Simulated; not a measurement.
**C3HNO: a spread of methods and bases**

How do the results and run time of C3HNO respond when the settings are drawn wide?

The runs use an electronic-structure code, Gaussian basis; the settings change from run to run.

**1. The relaxed structure**

The structure was relaxed beforehand with PBE0-D4 in a triple-zeta def2 set.

SMILES `N#CC=C=O`, 6 atoms, charge 0, spin multiplicity 1.

Atoms are counted from 1 here; the program's logs count them from 0.

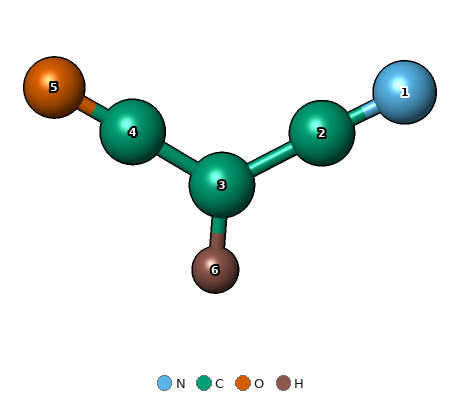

The structure; nitrogen blue, carbon teal, oxygen orange, hydrogen brown; atoms are numbered from 1 in the order of the file.

**2. r2SCANh/x2c-TZVPPall**

Options: D4 dispersion, the search for lower states set to full.

in.yaml

```yaml
crystal:
  periodic: [false, false, false]
  atoms:
    - {symbol: N, position_ang: [0.313215, -2.218083, 0.738499]}
    - {symbol: C, position_ang: [0.292836, -1.093722, 0.483988]}
    - {symbol: C, position_ang: [0.289831, 0.284496, 0.191036]}
    - {symbol: C, position_ang: [-0.575307, 0.799223, -0.666544]}
    - {symbol: O, position_ang: [-1.315622, 1.267466, -1.406274]}
    - {symbol: H, position_ang: [0.995057, 0.960610, 0.659285]}
basis:
  gaussian: {orbitals: x2c-TZVPPall}
hamiltonian: {xc: {name: r2SCANh}, dispersion: d4}
scf: {lower_state_search: full}
```

Command:

```console
dft run in.yaml --threads 4 --pin off --events-out ev --progress --plain --max-ram 10444MiB
```

Output:

```text
Functional definition: r2SCANh
  name "r2SCANh"
  cite "Bursch, Neugebauer, Ehlert & Grimme, J. Chem. Phys. 156, 134105 (2022) doi:10.1063/5.0086040"
  cite "Furness, Kaplan, Ning, Perdew & Sun, J. Phys. Chem. Lett. 11, 8208 (2020) doi:10.1021/acs.jpclett.0c02405"
  cite "Furness, Kaplan, Ning, Perdew & Sun, J. Phys. Chem. Lett. 11, 9248 (2020) doi:10.1021/acs.jpclett.0c03077"
  parent r2scan
  parameter a = 0.1
  parameter k0 = 0.174
  parameter k1 = 0.065
  parameter a1 = 4.9479
  exchange = (1 - a)*r2scan_x(k0 = k0, k1 = k1, a1 = a1) + a*exact_x
  correlation = r2scan_c
905 factors; their error is unknown
mean field evaluation 1: about -6658.1910 eV, gradient 5.6e1 eV
mean field evaluation 2: about -6649.1662 eV, gradient 8.1e1 eV
mean field evaluation 4: about -6664.3793 eV, gradient 7.1e0 eV
mean field evaluation 8: about -6664.4873 eV, gradient 6.5e-2 eV
mean field evaluation 16: about -6664.4945 eV, gradient 3.8e-5 eV
mean field -6664.49453162 eV, -244.9156566805 hartree, gradient 3.8e-5 eV, S^2 0.000000; 0 other end points of the search recorded, 0 dependent functions left out
reference -6664.49453918 eV, -244.9156569584 hartree; 17, 17 occupied and 152, 152 virtual orbitals, 905 factors
Total energy: -6664.52132036 eV, -244.9166411485 hartree
Relativity: scalar
```

Wall time 2 s (4 threads of Arm Neoverse V1, shared host); peak memory 0.3 GiB.

**3. BLYP/ANO-RCC-VTZP**

Set apart from the defaults: unrestricted orbitals, atoms shaken by 0.03 Å.

in.yaml

```yaml
crystal:
  periodic: [false, false, false]
  atoms:
    - {symbol: N, position_ang: [0.293248, -2.172725, 0.719435]}
    - {symbol: C, position_ang: [0.290405, -1.075159, 0.515003]}
    - {symbol: C, position_ang: [0.336453, 0.267137, 0.134777]}
    - {symbol: C, position_ang: [-0.554720, 0.805326, -0.699543]}
    - {symbol: O, position_ang: [-1.315613, 1.230483, -1.421408]}
    - {symbol: H, position_ang: [1.022556, 0.944456, 0.632748]}
basis:
  gaussian: {orbitals: ANO-RCC-VTZP}
magnetization: {spin_polarized: true, initial_magnetization: 0}
hamiltonian: {xc: {name: BLYP}}
output: {forces: true}
```

The command is unchanged.

Output, shortened:

```text
Functional definition: BLYP
  name "BLYP"
  cite "Becke, Phys. Rev. A 38, 3098 (1988) doi:10.1103/PhysRevA.38.3098"
  cite "Lee, Yang & Parr, Phys. Rev. B 37, 785 (1988) doi:10.1103/PhysRevB.37.785"
[...]
1113 factors; their error is unknown
[...]
mean field -6667.53282383 eV, -245.0273118596 hartree, gradient 1.8e-5 eV, S^2 0.000000; 0 other end points of the search recorded, 0 dependent functions left out
[...]
reference -6667.53318489 eV, -245.0273251283 hartree; 17, 17 occupied and 147, 147 virtual orbitals, 1113 factors
Total energy: -6667.53318489 eV, -245.0273251283 hartree
Relativity: scalar
Atom 0 at     0.293248    -2.172725     0.719435 Å, force    -0.033504    -6.232206     1.431761 eV/Å
Atom 1 at     0.290405    -1.075159     0.515003 Å, force     0.024031     5.211445    -1.472693 eV/Å
Atom 2 at     0.336453     0.267137     0.134777 Å, force    -0.051891     1.048468     0.139508 eV/Å
Atom 3 at    -0.554720     0.805326    -0.699543 Å, force     2.133698    -1.562180     2.119072 eV/Å
Atom 4 at    -1.315613     1.230483    -1.421408 Å, force    -2.186490     1.413700    -2.169574 eV/Å
Atom 5 at     1.022556     0.944456     0.632748 Å, force     0.114157     0.120772    -0.048074 eV/Å
Dipole moment:     0.059336     0.770170    -0.104630 e Å
```

It took 3.1 s on 4 threads of Arm Neoverse V1, shared host; peak memory 0.27 GiB.

Largest force 6.395 eV/Å, dipole 3.74 D, ⟨S²⟩ 0.000.

**4. rPW86-PBE/6-31G***

This run has atoms shaken by 0.15 Å.

in.yaml

```yaml
crystal:
  periodic: [false, false, false]
  atoms:
    - {symbol: N, position_ang: [0.306609, -1.843060, 0.805073]}
    - {symbol: C, position_ang: [0.039815, -1.156275, 0.343188]}
    - {symbol: C, position_ang: [0.512691, 0.314519, 0.071970]}
    - {symbol: C, position_ang: [-0.417784, 1.010714, -0.805580]}
    - {symbol: O, position_ang: [-1.413572, 1.576414, -1.391699]}
    - {symbol: H, position_ang: [0.846757, 1.084336, 0.874542]}
basis:
  gaussian: {orbitals: "6-31G*"}
hamiltonian: {xc: {name: rPW86-PBE}}
```

Same command.

Output:

```text
Functional definition: rPW86-PBE
  name "rPW86-PBE"
  cite "Murray, Lee & Langreth, J. Chem. Theory Comput. 5, 2754 (2009) doi:10.1021/ct900365q"
  cite "Perdew, Burke & Ernzerhof, Phys. Rev. Lett. 77, 3865 (1996) doi:10.1103/PhysRevLett.77.3865"
  parent pbe
  exchange = rpw86_x
  correlation = pbe_c
836 factors; their error is unknown
mean field evaluation 1: about -6651.0138 eV, gradient 7.7e1 eV
mean field evaluation 2: about -6523.2152 eV, gradient 2.0e2 eV
mean field evaluation 4: about -6658.1521 eV, gradient 5.0e1 eV
mean field evaluation 8: about -6663.2066 eV, gradient 8.2e-1 eV
mean field evaluation 16: about -6663.1531 eV, gradient 4.1e-4 eV
mean field -6663.15313844 eV, -244.8663613904 hartree, gradient 6.7e-5 eV, S^2 0.000000; 0 other end points of the search recorded, 0 dependent functions left out
reference -6663.15319681 eV, -244.8663635354 hartree; 17, 17 occupied and 60, 60 virtual orbitals, 836 factors
Total energy: -6663.15319681 eV, -244.8663635354 hartree
```

Run time: 0.8 s. Hardware: 4 threads of Arm Neoverse V1, shared host.

**5. PBE0/aug-cc-pVDZ**

Options: density fitting with cc-pVTZ-jkfit, D3(BJ) dispersion.

in.yaml

```yaml
crystal:
  periodic: [false, false, false]
  atoms:
    - {symbol: N, position_ang: [0.313215, -2.218083, 0.738499]}
    - {symbol: C, position_ang: [0.292836, -1.093722, 0.483988]}
    - {symbol: C, position_ang: [0.289831, 0.284496, 0.191036]}
    - {symbol: C, position_ang: [-0.575307, 0.799223, -0.666544]}
    - {symbol: O, position_ang: [-1.315622, 1.267466, -1.406274]}
    - {symbol: H, position_ang: [0.995057, 0.960610, 0.659285]}
basis:
  gaussian: {orbitals: aug-cc-pVDZ, fitting: {mean_field: cc-pVTZ-jkfit}}
hamiltonian: {xc: {name: PBE0}, dispersion: d3bj}
output: {forces: true}
```

Same command.

Output, shortened:

```text
Functional definition: PBE0
  name "PBE0"
  cite "Adamo & Barone, J. Chem. Phys. 110, 6158 (1999) doi:10.1063/1.478522"
  cite "Perdew, Burke & Ernzerhof, Phys. Rev. Lett. 77, 3865 (1996) doi:10.1103/PhysRevLett.77.3865"
  parent pbe
[...]
425 factors; integrals over basis functions are off by at most 2.2e-1 eV
[...]
mean field -6655.67450238 eV, -244.5915265842 hartree, gradient 1.7e-5 eV, S^2 0.000000; 0 other end points of the search recorded, 0 dependent functions left out
[...]
reference -6655.67455386 eV, -244.5915284759 hartree; 17, 17 occupied and 107, 107 virtual orbitals, 425 factors
Total energy: -6655.76783141 eV, -244.5949563630 hartree
Atom 0 at     0.313215    -2.218083     0.738499 Å, force     0.025345    -1.224234     0.279859 eV/Å
Atom 1 at     0.292836    -1.093722     0.483988 Å, force    -0.024138     0.959375    -0.223019 eV/Å
Atom 2 at     0.289831     0.284496     0.191036 Å, force     0.177262    -0.076027     0.169583 eV/Å
Atom 3 at    -0.575307     0.799223    -0.666544 Å, force     0.261373    -0.172824     0.262608 eV/Å
Atom 4 at    -1.315622     1.267466    -1.406274 Å, force    -0.585173     0.371591    -0.584939 eV/Å
Atom 5 at     0.995057     0.960610     0.659285 Å, force     0.145331     0.142119     0.095908 eV/Å
Dipole moment:     0.077904     0.765594    -0.093820 e Å
```

It took 0.8 s on 4 threads of Arm Neoverse V1, shared host.

Largest force 1.256 eV/Å, dipole 3.72 D.

**6. PBE0-DH/def2-TZVP**

This run has unrestricted orbitals, density fitting with def2-universal-jkfit.

in.yaml: that of step 5 with these lines changed.

```diff
@@ -10,4 +10,5 @@
 basis:
-  gaussian: {orbitals: aug-cc-pVDZ, fitting: {mean_field: cc-pVTZ-jkfit}}
-hamiltonian: {xc: {name: PBE0}, dispersion: d3bj}
+  gaussian: {orbitals: def2-TZVP, fitting: {mean_field: def2-universal-jkfit}}
+magnetization: {spin_polarized: true, initial_magnetization: 0}
+hamiltonian: {xc: {name: PBE0-DH}}
 output: {forces: true}
```

Launched as before.

Output, shortened:

```text
Functional definition: PBE0-DH
  name "PBE0-DH"
  cite "Brémond & Adamo, J. Chem. Phys. 135, 024106 (2011) doi:10.1063/1.3604569"
  cite "Perdew, Burke & Ernzerhof, Phys. Rev. Lett. 77, 3865 (1996) doi:10.1103/PhysRevLett.77.3865"
[...]
397 factors; integrals over basis functions are off by at most 8.8e-1 eV
[...]
mean field -6653.57208069 eV, -244.5142640122 hartree, gradient 5.8e-6 eV, S^2 0.000000; 0 other end points of the search recorded, 0 dependent functions left out
5 core orbitals not correlated: weight in the atoms' cores, before any rotation towards them, 1.000 or more for the frozen orbitals, at most 0.000 for the correlated occupied ones
reference -6653.57209558 eV, -244.5142645595 hartree; 12, 12 occupied and 144, 144 virtual orbitals, 397 factors
second order -29.07447855 eV of doubles, -0.00000000 eV of singles
[...]
Total energy: -6657.20640540 eV, -244.6478229819 hartree
Atom 0 at     0.313215    -2.218083     0.738499 Å, force    -0.003686     0.251481    -0.056162 eV/Å
Atom 1 at     0.292836    -1.093722     0.483988 Å, force    -0.012673    -0.215497     0.034411 eV/Å
Atom 2 at     0.289831     0.284496     0.191036 Å, force     0.014499     0.128883    -0.014517 eV/Å
Atom 3 at    -0.575307     0.799223    -0.666544 Å, force    -0.147152     0.068805    -0.142088 eV/Å
Atom 4 at    -1.315622     1.267466    -1.406274 Å, force     0.245777    -0.149826     0.244485 eV/Å
Atom 5 at     0.995057     0.960610     0.659285 Å, force    -0.096765    -0.083845    -0.066129 eV/Å
Dipole moment:     0.072746     0.767392    -0.098665 e Å
```

Run time: 4.9 s. Hardware: 4 threads of Arm Neoverse V1, shared host; peak memory 0.39 GiB.

Largest force 0.378 eV/Å, dipole 3.73 D, ⟨S²⟩ 0.000.

**7. PBEsol/def2-TZVPD**

This run has multiplicity 3, coordinates scaled by 1.25.

in.yaml

```yaml
crystal:
  periodic: [false, false, false]
  atoms:
    - {symbol: N, position_ang: [0.391519, -2.772604, 0.923123]}
    - {symbol: C, position_ang: [0.366045, -1.367153, 0.604984]}
    - {symbol: C, position_ang: [0.362289, 0.355621, 0.238795]}
    - {symbol: C, position_ang: [-0.719134, 0.999029, -0.833180]}
    - {symbol: O, position_ang: [-1.644527, 1.584332, -1.757843]}
    - {symbol: H, position_ang: [1.243821, 1.200762, 0.824107]}
basis:
  gaussian: {orbitals: def2-TZVPD}
magnetization: {spin_polarized: true, initial_magnetization: 2}
hamiltonian: {xc: {name: PBEsol}}
```

Same command.

Output:

```text
Functional definition: PBEsol
  name "PBEsol"
  cite "Perdew et al., Phys. Rev. Lett. 100, 136406 (2008) doi:10.1103/PhysRevLett.100.136406"
  cite "Perdew, Burke & Ernzerhof, Phys. Rev. Lett. 77, 3865 (1996) doi:10.1103/PhysRevLett.77.3865"
  parent pbesol
  exchange = pbesol_x
  correlation = pbesol_c
936 factors; their error is unknown
mean field evaluation 1: about -6615.8755 eV, gradient 3.9e1 eV
mean field evaluation 2: about -6467.5082 eV, gradient 1.7e2 eV
mean field evaluation 4: about -6601.5373 eV, gradient 6.4e1 eV
mean field evaluation 8: about -6622.1873 eV, gradient 2.8e0 eV
mean field evaluation 16: about -6622.2211 eV, gradient 8.6e-2 eV
mean field evaluation 32: about -6620.3594 eV, gradient 1.0e1 eV
mean field -6622.22113165 eV, -243.3621378855 hartree, gradient 3.1e-5 eV, S^2 2.022208; 4 other end points of the search recorded, 0 dependent functions left out
reference -6622.22118579 eV, -243.3621398751 hartree; 18, 16 occupied and 179, 181 virtual orbitals, 936 factors
Total energy: -6622.22118579 eV, -243.3621398751 hartree
```

Wall time 4.5 s (4 threads of Arm Neoverse V1, shared host); peak memory 0.32 GiB.

⟨S²⟩ 2.022.

**8. wB97X/STO-3G**

Set apart from the defaults: density fitting with def2-universal-jkfit.

in.yaml

```yaml
crystal:
  periodic: [false, false, false]
  atoms:
    - {symbol: N, position_ang: [0.313215, -2.218083, 0.738499]}
    - {symbol: C, position_ang: [0.292836, -1.093722, 0.483988]}
    - {symbol: C, position_ang: [0.289831, 0.284496, 0.191036]}
    - {symbol: C, position_ang: [-0.575307, 0.799223, -0.666544]}
    - {symbol: O, position_ang: [-1.315622, 1.267466, -1.406274]}
    - {symbol: H, position_ang: [0.995057, 0.960610, 0.659285]}
basis:
  gaussian: {orbitals: STO-3G, fitting: {mean_field: def2-universal-jkfit}}
hamiltonian: {xc: {name: wB97X}}
output: {forces: true}
```

The command is unchanged.

Output, shortened:

```text
Functional definition: wB97X
  name "wB97X"
  cite "Chai & Head-Gordon, J. Chem. Phys. 128, 084106 (2008) doi:10.1063/1.2834918"
  cite "Becke, J. Chem. Phys. 107, 8554 (1997) doi:10.1063/1.475007"
[...]
  # The coefficients of nought are those of the uniform gas.
[...]
      + exact_x_lr(omega)
[...]
      + integral(e_c_pw_opposite_spin*poly(b97_u_opposite, 1, cos1, cos2, cos3, cos4))
397 factors; integrals over basis functions are off by at most 5.1e-3 eV
397 factors; integrals over basis functions are off by at most 3.0e-7 eV
[...]
mean field -6573.71559805 eV, -241.5795924037 hartree, gradient 7.0e-5 eV, S^2 0.000000; 0 other end points of the search recorded, 0 dependent functions left out
[...]
reference -6573.71558679 eV, -241.5795919901 hartree; 17, 17 occupied and 9, 9 virtual orbitals, 397 factors
Total energy: -6573.71558679 eV, -241.5795919901 hartree
Atom 0 at     0.313215    -2.218083     0.738499 Å, force     0.074596    -5.541520     1.232013 eV/Å
Atom 1 at     0.292836    -1.093722     0.483988 Å, force     0.016419     4.041461    -0.837195 eV/Å
Atom 2 at     0.289831     0.284496     0.191036 Å, force     0.461836     0.754508     0.241032 eV/Å
Atom 3 at    -0.575307     0.799223    -0.666544 Å, force     4.169808    -2.571972     4.152628 eV/Å
Atom 4 at    -1.315622     1.267466    -1.406274 Å, force    -5.011976     3.133832    -5.000314 eV/Å
Atom 5 at     0.995057     0.960610     0.659285 Å, force     0.289317     0.183689     0.211836 eV/Å
Dipole moment:    -0.041788     0.667497    -0.176798 e Å
```

It took 0.65 s on 4 threads of Arm Neoverse V1, shared host.

Largest force 7.742 eV/Å, dipole 3.32 D.

**9. CCSD(T)/aug-cc-pVDZ**

This run has finite nuclei.

in.yaml: that of step 8 with these lines changed.

```diff
@@ -10,4 +10,4 @@
 basis:
-  gaussian: {orbitals: STO-3G, fitting: {mean_field: def2-universal-jkfit}}
-hamiltonian: {xc: {name: wB97X}}
-output: {forces: true}
+  gaussian: {orbitals: aug-cc-pVDZ, nuclear_model: gaussian}
+hamiltonian: {xc: {name: HF}}
+correlation: {method: ccsd_t}
```

Launched as before.

Output, shortened:

```text
Functional definition: HF
  name "HF"
  cite "Fock, Z. Phys. 61, 126 (1930) doi:10.1007/BF01340294"
  parent pbe
[...]
1252 factors; integrals over basis functions are off by at most 1.1e-3 eV
[...]
mean field -6625.62701036 eV, -243.4873016194 hartree, gradient 5.1e-6 eV, S^2 0.000000; 0 other end points of the search recorded, 0 dependent functions left out
5 core orbitals not correlated: weight in the atoms' cores, before any rotation towards them, 1.000 or more for the frozen orbitals, at most 0.000 for the correlated occupied ones
reference -6625.62701036 eV, -243.4873016194 hartree; 12, 12 occupied and 107, 107 virtual orbitals, 1252 factors
second order -19.82414865 eV of doubles, -0.00000000 eV of singles
cycle   1  -19.27461782 eV  change    5.5e-1 eV  update   1.3e-1
[...]
cycle  10  -20.08145121 eV  change   -1.0e-5 eV  update   1.9e-5
perturbative correction -0.93425183 eV, -0.0343331215 hartree
Total energy: -6646.64271340 eV, -244.2596144611 hartree
```

It took 6.5 s on 4 threads of Arm Neoverse V1, shared host; peak memory 0.75 GiB.

T1 0.017.

**10. B3LYP5/6-31G**

in.yaml: that of step 9 with these lines changed.

```diff
@@ -10,4 +10,3 @@
 basis:
-  gaussian: {orbitals: aug-cc-pVDZ, nuclear_model: gaussian}
-hamiltonian: {xc: {name: HF}}
-correlation: {method: ccsd_t}
+  gaussian: {orbitals: 6-31G}
+hamiltonian: {xc: {name: B3LYP5}}
```

Same command.

Output, shortened:

```text
Functional definition: B3LYP5
  name "B3LYP5"
  cite "Stephens, Devlin, Chabalowski & Frisch, J. Phys. Chem. 98, 11623 (1994) doi:10.1021/j100096a001"
  cite "Becke, Phys. Rev. A 38, 3098 (1988) doi:10.1103/PhysRevA.38.3098"
  cite "Lee, Yang & Parr, Phys. Rev. B 37, 785 (1988) doi:10.1103/PhysRevB.37.785"
  cite "Vosko, Wilk & Nusair, Can. J. Phys. 58, 1200 (1980) doi:10.1139/p80-159"
[...]
620 factors; integrals over basis functions are off by at most 2.1e-4 eV
[...]
mean field -6656.53712876 eV, -244.6232275189 hartree, gradient 3.1e-5 eV, S^2 0.000000; 0 other end points of the search recorded, 0 dependent functions left out
reference -6656.53728749 eV, -244.6232333523 hartree; 17, 17 occupied and 30, 30 virtual orbitals, 620 factors
Total energy: -6656.53728749 eV, -244.6232333523 hartree
```

Wall time 0.4 s (4 threads of Arm Neoverse V1, shared host).

**11. The runs in one table**

```csv
level,charge,multiplicity,geometry,functions,energy (eV),time
r2SCANh/x2c-TZVPPall,0,1,relaxed,169,-6664.521,2 s
BLYP/ANO-RCC-VTZP,0,1,shaken,164,-6667.533,3.1 s
rPW86-PBE/6-31G*,0,1,shaken,77,-6663.153,0.8 s
PBE0/aug-cc-pVDZ,0,1,relaxed,124,-6655.768,0.8 s
PBE0-DH/def2-TZVP,0,1,relaxed,161,-6657.206,4.9 s
PBEsol/def2-TZVPD,0,3,scaled,197,-6622.221,4.5 s
wB97X/STO-3G,0,1,relaxed,26,-6573.716,0.65 s
CCSD(T)/aug-cc-pVDZ,0,1,relaxed,124,-6646.643,6.5 s
B3LYP5/6-31G,0,1,relaxed,47,-6656.537,0.4 s
```

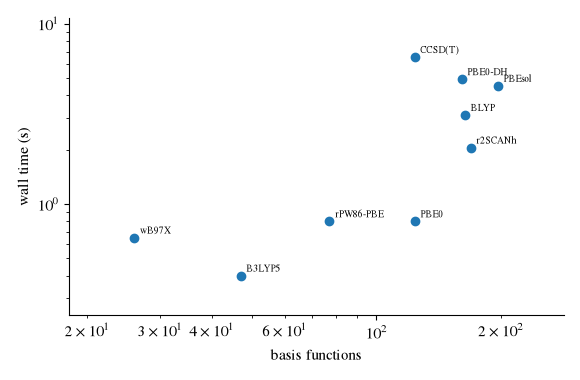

Wall time against the number of basis functions (shared host).

**12. What came out**

| quantity | value |
| --- | --- |
| runs | 9 |
| quickest | B3LYP5/6-31G, 0.4 s |
| slowest | CCSD(T)/aug-cc-pVDZ, 6.5 s |
| spread of total energies, same state and geometry | 90.8 eV |
| dipole, same state and geometry | 3.32 to 3.73 D |

What this shows: Run time spans a factor of 16, from B3LYP5/6-31G to CCSD(T)/aug-cc-pVDZ. The jobs differ in tasks and options as well as level. The totals spread over 91 eV; they can't be compared across methods or bases. At the PBE0-D4/def2-TZVP geometry and in the same state, runs without warnings or point charges leave forces up to 7.74 eV/Å (wB97X/STO-3G). At that geometry and state the dipole changes by 12 % between the lowest and highest value.
